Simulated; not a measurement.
**Single-point calculation, with input and output: SiH2TeCl (charge +1)**

SiH2TeCl, charge +1, computed with RKS B3LYP-D4/def2-TZVPP.

The geometry comes from this level: PBE0-D4/def2-TZVP.

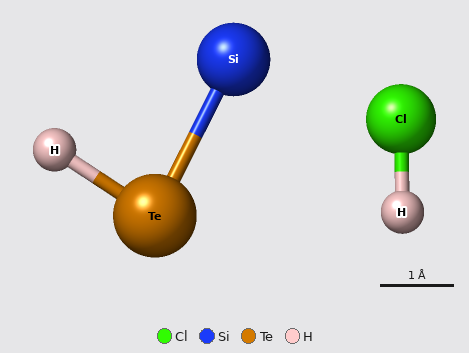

**Figure 1.** The structure (ball-and-stick view, seen on its broad side). Bond lengths as drawn: Cl–H 1.29 Å, H–Te 1.66 Å and Si–Te 2.43 Å.

Summary

- outcome: converged
- total energy: −27722.5118 eV
- mean-field energy: −27722.2705 eV
- dispersion energy: −0.2413 eV
- SCF solution under orbital rotations: stable
- hardware: 2 threads of Arm Neoverse V1, 23 GiB of memory available, shared host
- wall time: 2.6 s (CPU time 4.9 s)
- peak memory: 0.29 GiB

The input
```yaml
crystal:
  periodic: [false, false, false]
  atoms:
    - {symbol: Cl, position_ang: [-2.385872, 0.048340, -1.342251]}
    - {symbol: Si, position_ang: [-0.371840, -0.722146, -0.153517]}
    - {symbol: Te, position_ang: [0.616147, 1.475106, 0.198398]}
    - {symbol: H, position_ang: [-2.382152, 1.337388, -1.453626]}
    - {symbol: H, position_ang: [1.814013, 0.595759, 0.946406]}
basis:
  gaussian: {orbitals: def2-TZVPP}
total_charge: 1
hamiltonian: {xc: {name: B3LYP}, dispersion: d4}
```

Run as:
```bash
dft run in.yaml --threads 2 --pin off --events-out ev --progress --plain --max-ram 4352MiB
```

Log
```
Functional definition: B3LYP
  name "B3LYP"
  cite "Stephens, Devlin, Chabalowski & Frisch, J. Phys. Chem. 98, 11623 (1994) doi:10.1021/j100096a001"
  cite "Becke, Phys. Rev. A 38, 3098 (1988) doi:10.1103/PhysRevA.38.3098"
  cite "Lee, Yang & Parr, Phys. Rev. B 37, 785 (1988) doi:10.1103/PhysRevB.37.785"
  cite "Vosko, Wilk & Nusair, Can. J. Phys. 58, 1200 (1980) doi:10.1139/p80-159"
  parameter a0 = 0.2
  parameter ax = 0.72
  parameter ac = 0.81
  exchange = (1 - a0 - ax)*slater_x + ax*b88_x + a0*exact_x
  correlation = (1 - ac)*vwn_rpa_c + ac*lyp_c
1145 factors; their error is unknown
mean field evaluation 1: about -27720.3961 eV, gradient 2.7e1 eV
mean field evaluation 2: about -27720.1411 eV, gradient 3.1e1 eV
mean field evaluation 4: about -27722.1150 eV, gradient 3.0e0 eV
mean field evaluation 8: about -27722.1420 eV, gradient 4.2e-2 eV
mean field evaluation 16: about -27722.2703 eV, gradient 7.8e-5 eV
mean field -27722.27030918 eV, -1018.7746430327 hartree, gradient 7.8e-5 eV, S^2 0.000000; 0 other end points of the search recorded, 0 dependent functions left out
reference -27722.27054338 eV, -1018.7746516394 hartree; 28, 28 occupied and 134, 134 virtual orbitals, 1145 factors
Total energy: -27722.51184918 eV, -1018.7835194638 hartree
```
